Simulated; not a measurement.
## Geometry relaxation, with input and output: N2

System: N2.
Method: RKS PBE0-D4/def2-TZVP.

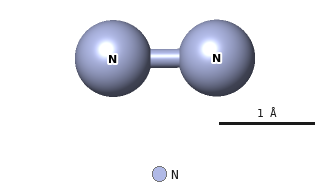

The starting structure (ball-and-stick view, seen at a tilt).

Results in brief:

```csv
quantity,value
outcome,converged
total energy,−2978.1934 eV
mean-field energy,−2978.1854 eV
dispersion energy,−0.0080 eV
SCF solution under orbital rotations,stable
largest force (length of the vector),0.005 eV/Å
dipole moment,0.00 D
hardware,"4 threads of Arm Neoverse V1, 23 GiB of memory available, shared host"
peak memory,0.49 GiB
```

Notes:

The input already met the tolerances, so nothing moved. 

The input:
```yaml
crystal:
  periodic: [false, false, false]
  atoms:
    - {symbol: N, position_ang: [-0.824037, -0.825020, -3.677489]}
    - {symbol: N, position_ang: [-0.121318, 0.005306, -3.737836]}
basis:
  gaussian: {orbitals: def2-TZVP}
hamiltonian: {xc: pbe0, dispersion: d4}
relax: {f_tol: 0.005, max_steps: 200}
```

Launched with:
```bash
dft run in.yaml --threads 4 --pin off --events-out ev --progress --plain --max-ram 9574MiB
```

Log:
```
Functional definition: PBE0
  name "PBE0"
  cite "Adamo & Barone, J. Chem. Phys. 110, 6158 (1999) doi:10.1063/1.478522"
  cite "Perdew, Burke & Ernzerhof, Phys. Rev. Lett. 77, 3865 (1996) doi:10.1103/PhysRevLett.77.3865"
  parent pbe
  parameter a = 0.25
  parameter kappa = 0.804
  parameter beta = 0.06672455060314922
  exchange = (1 - a)*pbe_x(kappa = kappa, mu = beta*pi^2/3) + a*exact_x
  correlation = pbe_c(beta = beta)
310 factors; their error is unknown
mean field evaluation 1: about -2977.2107 eV, gradient 2.3e1 eV
mean field evaluation 2: about -2977.7440 eV, gradient 1.5e1 eV
mean field evaluation 4: about -2978.1695 eV, gradient 6.8e-2 eV
mean field evaluation 8: about -2978.1854 eV, gradient 3.4e-3 eV
mean field -2978.18540665 eV, -109.4462950078 hartree, gradient 3.8e-6 eV, S^2 0.000000; 0 other end points of the search recorded, 0 dependent functions left out
the calculation of the forces begins
reference -2978.18542237 eV, -109.4462955855 hartree; 7, 7 occupied and 55, 55 virtual orbitals, 310 factors
relax step   1: F+E_penalty+E_count = -2978.19339590 eV  Δ(F+E_penalty+E_count) = +0.000e0 eV  max|allowed force component| = 3.804e-3 eV/Å  Δτ_max = 0.0000 Å  (22 SCF iters, accepted)
Total energy: -2978.19341162 eV, -109.4465891851 hartree
Atom 0 at    -0.824037    -0.825020    -3.677489 Å, force    -0.003220    -0.003804     0.000277 eV/Å
Atom 1 at    -0.121318     0.005306    -3.737836 Å, force     0.003220     0.003804    -0.000277 eV/Å
Dipole moment:    -0.000000    -0.000000     0.000000 e Å
```

Time and hardware: the PBE0-D4/def2-TZVP relaxation behind this (2 atoms in its input) took 0.25 s of wall time on 4 threads of Arm Neoverse V1. The machine was shared, so the time is rough. The program was a development build.
